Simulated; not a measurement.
# Cu(PH3)Br (BrCuH₃P): one molecule under many settings

Aim: run Cu(PH3)Br (BrCuH₃P) under a spread of inputs, and see what each costs and gives.

Method: the settings change from run to run; program: unnamed code, Gaussian basis.

## 1. The molecule

The geometry comes from an earlier relaxation with PBE0-D4 in a triple-zeta def2 set; it is a stationary point.

6 atoms, charge 0, spin multiplicity 1.

Atoms are counted from 1 here; the program's logs count them from 0.

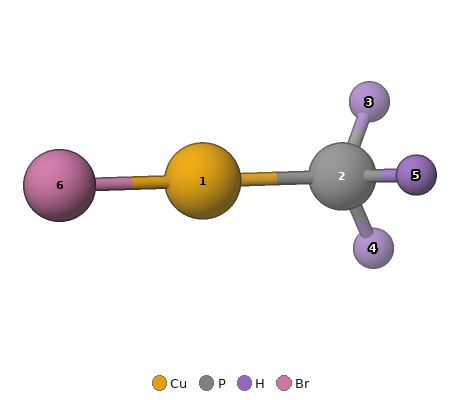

The geometry (copper amber, phosphorus grey, hydrogen purple, bromine pink); atoms are numbered from 1 in the order of the file.

## 2. B97/def2-SVP

This run has a grid of angular degree 23.

Input file in.yaml:

```yaml
crystal:
  periodic: [false, false, false]
  atoms:
    - {symbol: Cu, position_ang: [-0.000445, 0.010292, -1.419279]}
    - {symbol: P, position_ang: [-0.000209, -0.003736, 0.751719]}
    - {symbol: H, position_ang: [1.227771, -0.109483, 1.435547]}
    - {symbol: H, position_ang: [-0.700760, -1.021961, 1.429345]}
    - {symbol: H, position_ang: [-0.526726, 1.104369, 1.445735]}
    - {symbol: Br, position_ang: [0.000360, 0.020540, -3.643057]}
basis:
  gaussian: {orbitals: def2-SVP, final_grid: {core_spheres: 8, valence_spheres: 7, degree: 23}}
hamiltonian: {xc: {name: B97}}
scf: {omitted_lower_state_checks: [starts]}
output: {forces: true}
```

Run with:

```console
> dft run in.yaml --threads 4 --pin off --events-out ev --progress --plain --max-ram 3916MiB
```

The log of the run:

```text
Functional definition: B97
  name "B97"
  cite "Becke, J. Chem. Phys. 107, 8554 (1997) doi:10.1063/1.475007"
  parameter cx = 0.1943
  parameter cx0 = 0.8094
  parameter cx1 = 0.5073
  parameter cx2 = 0.7481
  parameter css0 = 0.1737
  parameter css1 = 2.3487
  parameter css2 = -2.4868
  parameter cos0 = 0.9454
  parameter cos1 = 0.7471
  parameter cos2 = -4.5961
  exchange = spin_sum(e_x_unif_s*poly(b97_u_x, cx0, cx1, cx2)) + cx*exact_x
  correlation = spin_sum(e_c_pw_same_spin*poly(b97_u_same, css0, css1, css2))
      + integral(e_c_pw_opposite_spin*poly(b97_u_opposite, cos0, cos1, cos2))
these checks for a lower state are left out or cut short: starts
965 factors; integrals over basis functions are off by at most 1.0e-3 eV
mean field evaluation 1: about -123998.7594 eV, gradient 4.2e1 eV
mean field evaluation 2: about -123821.2857 eV, gradient 3.6e2 eV
mean field evaluation 4: about -124001.6974 eV, gradient 8.0e0 eV
mean field evaluation 8: about -124001.8781 eV, gradient 4.2e-1 eV
mean field evaluation 16: about -124001.8786 eV, gradient 2.5e-5 eV
mean field -124001.87864763 eV, -4556.9849888081 hartree, gradient 2.5e-5 eV, S^2 0.000000; 0 other end points of the search recorded, 0 dependent functions left out
the calculation of the forces begins
reference -124001.87868387 eV, -4556.9849901400 hartree; 41, 41 occupied and 55, 55 virtual orbitals, 965 factors
Total energy: -124001.87868387 eV, -4556.9849901400 hartree
Atom 0 at    -0.000445     0.010292    -1.419279 Å, force    -0.000293     0.000635    -0.072670 eV/Å
Atom 1 at    -0.000209    -0.003736     0.751719 Å, force    -0.001538     0.000514    -0.056080 eV/Å
Atom 2 at     1.227771    -0.109483     1.435547 Å, force     0.164730    -0.014380     0.122004 eV/Å
Atom 3 at    -0.700760    -1.021961     1.429345 Å, force    -0.093343    -0.136503     0.122452 eV/Å
Atom 4 at    -0.526726     1.104369     1.445735 Å, force    -0.070093     0.148155     0.123254 eV/Å
Atom 5 at     0.000360     0.020540    -3.643057 Å, force     0.000538     0.001579    -0.238960 eV/Å
Dipole moment:    -0.000224    -0.008855     1.633919 e Å
Checks for a lower state left out: starts
```

Run time: 1.2 s. Hardware: 4 threads of Arm Neoverse V2, shared host.

Largest force 0.239 eV/Å, dipole 7.85 D.

## 3. B3LYP5/def2-mTZVPP

in.yaml: that of step 2 with these lines changed.

```diff
@@ -10,5 +10,4 @@
 basis:
-  gaussian: {orbitals: def2-SVP, final_grid: {core_spheres: 8, valence_spheres: 7, degree: 23}}
-hamiltonian: {xc: {name: B97}}
+  gaussian: {orbitals: def2-mTZVPP}
+hamiltonian: {xc: {name: B3LYP5}}
 scf: {omitted_lower_state_checks: [starts]}
-output: {forces: true}
```

Same command.

The log of the run:

```text
Functional definition: B3LYP5
  name "B3LYP5"
  cite "Stephens, Devlin, Chabalowski & Frisch, J. Phys. Chem. 98, 11623 (1994) doi:10.1021/j100096a001"
  cite "Becke, Phys. Rev. A 38, 3098 (1988) doi:10.1103/PhysRevA.38.3098"
  cite "Lee, Yang & Parr, Phys. Rev. B 37, 785 (1988) doi:10.1103/PhysRevB.37.785"
  cite "Vosko, Wilk & Nusair, Can. J. Phys. 58, 1200 (1980) doi:10.1139/p80-159"
  parameter a0 = 0.2
  parameter ax = 0.72
  parameter ac = 0.81
  exchange = (1 - a0 - ax)*slater_x + ax*b88_x + a0*exact_x
  correlation = (1 - ac)*vwn5_c + ac*lyp_c
these checks for a lower state are left out or cut short: starts
1086 factors; integrals over basis functions are off by at most 9.2e-4 eV
mean field evaluation 1: about -124017.9752 eV, gradient 5.3e1 eV
mean field evaluation 2: about -123847.7270 eV, gradient 4.2e2 eV
mean field evaluation 4: about -124020.8963 eV, gradient 1.4e1 eV
mean field evaluation 8: about -124021.1786 eV, gradient 3.2e-1 eV
mean field evaluation 16: about -124021.1789 eV, gradient 1.2e-5 eV
mean field -124021.17894470 eV, -4557.6942616435 hartree, gradient 1.2e-5 eV, S^2 0.000000; 0 other end points of the search recorded, 0 dependent functions left out
reference -124021.17919025 eV, -4557.6942706671 hartree; 41, 41 occupied and 70, 70 virtual orbitals, 1086 factors
Total energy: -124021.17919025 eV, -4557.6942706671 hartree
Checks for a lower state left out: starts
```

Wall time 1.6 s (4 threads of Arm Neoverse V2, shared host).

## 4. r2SCAN/def2-SVPD

Options: a grid of angular degree 47, D3(BJ) dispersion.

in.yaml: that of step 3 with these lines changed.

```diff
@@ -10,4 +10,4 @@
 basis:
-  gaussian: {orbitals: def2-mTZVPP}
-hamiltonian: {xc: {name: B3LYP5}}
+  gaussian: {orbitals: def2-SVPD, final_grid: {core_spheres: 20, valence_spheres: 16, degree: 47}}
+hamiltonian: {xc: {name: r2SCAN}, dispersion: d3bj}
 scf: {omitted_lower_state_checks: [starts]}
```

Launched as before.

The log of the run:

```text
Warning: the engine holds no damping parameters fitted to this dispersion correction and functional, so the run takes those fitted to r2scan beside the three-body term, which d3bj leaves out (hamiltonian.dispersion, under Limitations)
Functional definition: r2SCAN
  name "r2SCAN"
  cite "Furness, Kaplan, Ning, Perdew & Sun, J. Phys. Chem. Lett. 11, 8208 (2020) doi:10.1021/acs.jpclett.0c02405"
  cite "Furness, Kaplan, Ning, Perdew & Sun, J. Phys. Chem. Lett. 11, 9248 (2020) doi:10.1021/acs.jpclett.0c03077"
  parent r2scan
  parameter k0 = 0.174
  parameter k1 = 0.065
  parameter a1 = 4.9479
  exchange = r2scan_x(k0 = k0, k1 = k1, a1 = a1)
  correlation = r2scan_c
these checks for a lower state are left out or cut short: starts
1264 factors; their error is unknown
mean field evaluation 1: about -124005.8081 eV, gradient 3.9e1 eV
mean field evaluation 2: about -123538.9543 eV, gradient 5.2e2 eV
mean field evaluation 4: about -124008.1749 eV, gradient 1.5e1 eV
mean field evaluation 8: about -124008.4569 eV, gradient 1.7e-1 eV
mean field evaluation 16: about -124008.4569 eV, gradient 2.2e-5 eV
mean field -124008.45691175 eV, -4557.2267355557 hartree, gradient 2.2e-5 eV, S^2 0.000000; 0 other end points of the search recorded, 0 dependent functions left out
reference -124008.45692896 eV, -4557.2267361884 hartree; 41, 41 occupied and 82, 82 virtual orbitals, 1264 factors
Total energy: -124008.49497682 eV, -4557.2281344214 hartree
Checks for a lower state left out: starts
```

Run time: 3.4 s. Hardware: 4 threads of Arm Neoverse V2, shared host.

## 5. B2PLYP/def2-SVP

in.yaml: that of step 4 with these lines changed.

```diff
@@ -10,4 +10,4 @@
 basis:
-  gaussian: {orbitals: def2-SVPD, final_grid: {core_spheres: 20, valence_spheres: 16, degree: 47}}
-hamiltonian: {xc: {name: r2SCAN}, dispersion: d3bj}
-scf: {omitted_lower_state_checks: [starts]}
+  gaussian: {orbitals: def2-SVP}
+hamiltonian: {xc: {name: B2PLYP}}
+output: {forces: true}
```

The command is unchanged.

The log of the run:

```text
Functional definition: B2PLYP
  name "B2PLYP"
  cite "Grimme, J. Chem. Phys. 124, 034108 (2006) doi:10.1063/1.2148954"
  cite "Becke, Phys. Rev. A 38, 3098 (1988) doi:10.1103/PhysRevA.38.3098"
  cite "Lee, Yang & Parr, Phys. Rev. B 37, 785 (1988) doi:10.1103/PhysRevB.37.785"
  parameter a = 0.53
  parameter c = 0.27
  exchange = (1 - a)*b88_x + a*exact_x
  correlation = (1 - c)*lyp_c + c*(mp2_os + mp2_ss)
965 factors; integrals over basis functions are off by at most 1.0e-3 eV
mean field evaluation 1: about -123975.2399 eV, gradient 4.5e1 eV
mean field evaluation 2: about -123975.3931 eV, gradient 4.5e1 eV
mean field evaluation 4: about -123978.9281 eV, gradient 6.6e0 eV
mean field evaluation 8: about -123979.0155 eV, gradient 3.8e-1 eV
mean field evaluation 16: about -123979.0162 eV, gradient 1.7e-4 eV
mean field -123979.01624307 eV, -4556.1448109373 hartree, gradient 4.1e-6 eV, S^2 0.000000; 0 other end points of the search recorded, 0 dependent functions left out
19 core orbitals not correlated: weight in the atoms' cores, before any rotation towards them, 1.000 or more for the frozen orbitals, at most 0.000 for the correlated occupied ones
reference -123979.01640516 eV, -4556.1448168942 hartree; 22, 22 occupied and 55, 55 virtual orbitals, 965 factors
second order -25.43072754 eV of doubles, -0.00000000 eV of singles
the calculation of the forces begins
Total energy: -123985.88270160 eV, -4556.3971486341 hartree
Atom 0 at    -0.000445     0.010292    -1.419279 Å, force     0.000030    -0.000159    -0.004899 eV/Å
Atom 1 at    -0.000209    -0.003736     0.751719 Å, force     0.000129    -0.000631     0.040095 eV/Å
Atom 2 at     1.227771    -0.109483     1.435547 Å, force     0.060769    -0.005249     0.046953 eV/Å
Atom 3 at    -0.700760    -1.021961     1.429345 Å, force    -0.034687    -0.050393     0.046942 eV/Å
Atom 4 at    -0.526726     1.104369     1.445735 Å, force    -0.026120     0.054911     0.046130 eV/Å
Atom 5 at     0.000360     0.020540    -3.643057 Å, force    -0.000120     0.001521    -0.175222 eV/Å
Dipole moment:    -0.000261    -0.008955     1.654909 e Å
```

It took 4.2 s on 4 threads of Arm Neoverse V2, shared host.

Largest force 0.175 eV/Å, dipole 7.95 D.

## 6. The runs in one table

```
             level  charge  multiplicity  geometry  functions  energy (eV)   time
      B97/def2-SVP       0             1   relaxed         96  -124001.879  1.2 s
B3LYP5/def2-mTZVPP       0             1   relaxed        111  -124021.179  1.6 s
  r2SCAN/def2-SVPD       0             1   relaxed        123  -124008.495  3.4 s
   B2PLYP/def2-SVP       0             1   relaxed         96  -123985.883  4.2 s
```

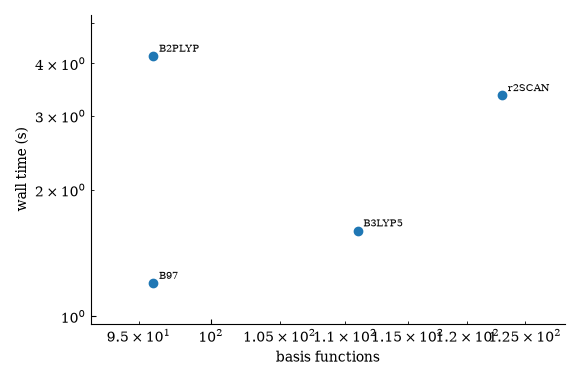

Wall time against the number of basis functions (shared host).

## 7. What came out

```
                                         quantity                   value
                                             runs                       4
                                         quickest     B97/def2-SVP, 1.2 s
                                          slowest  B2PLYP/def2-SVP, 4.2 s
spread of total energies, same state and geometry                 35.3 eV
                  dipole, same state and geometry          7.85 to 7.95 D
```

In words: Run time spans a factor of 3, from B97/def2-SVP to B2PLYP/def2-SVP. The jobs differ in tasks and options as well as level. Total energies at one charge and spin differ by 35 eV between levels, so only differences within one level mean anything. At the PBE0-D4/def2-TZVP geometry and in the same state, runs without warnings or point charges leave forces up to 0.24 eV/Å (B97/def2-SVP).
